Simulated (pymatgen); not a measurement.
# Two forms of BaFe₂S₄ told apart by their powder lines

BaFe₂S₄ is shown here in two structures: tetragonal I4/m with a = 7.651 Å and c = 5.086 Å, and tetragonal I422 with a = 7.876 Å and c = 5.215 Å; both cells were computed by DFT. Both are simulations from the crystal structure: Ag Kα radiation (0.5609 Å), from 2° to 20°, kinematic theory, B factors of 0.5 to 0.9 Å². Lines under 2 % of the strongest are left out.

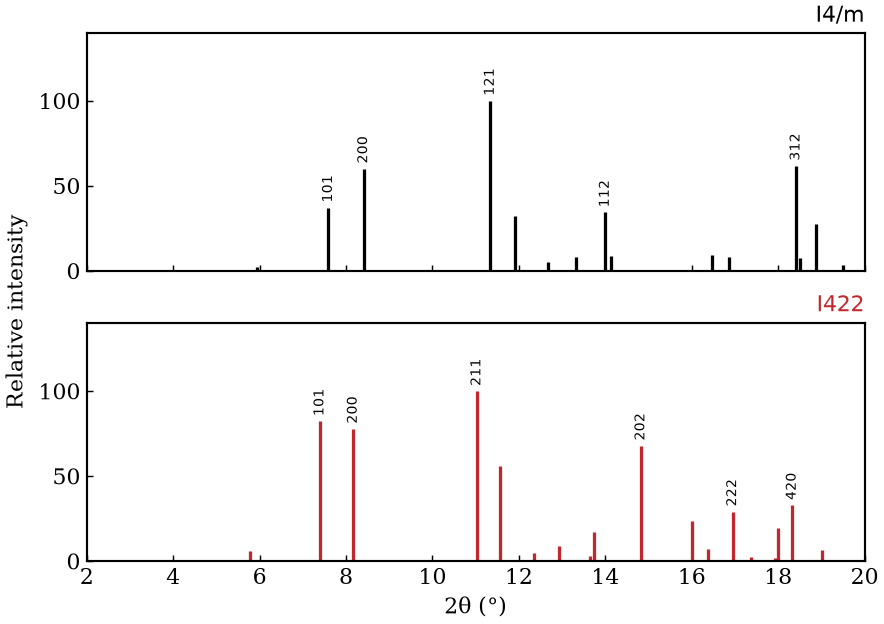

A line at 14.82° (68 %) points to I422: I4/m has none within 0.6° of it. The I4/m form takes 21.3 Å³ an atom, the I422 form 23.1 Å³. The simulation doesn't tell which of the two is stable.

Measured cost of the runs behind these results (pymatgen, X-ray powder pattern, BaFe2S4): 2 runs, 1.4 s each, on 1 thread of Arm Neoverse V1, shared host.
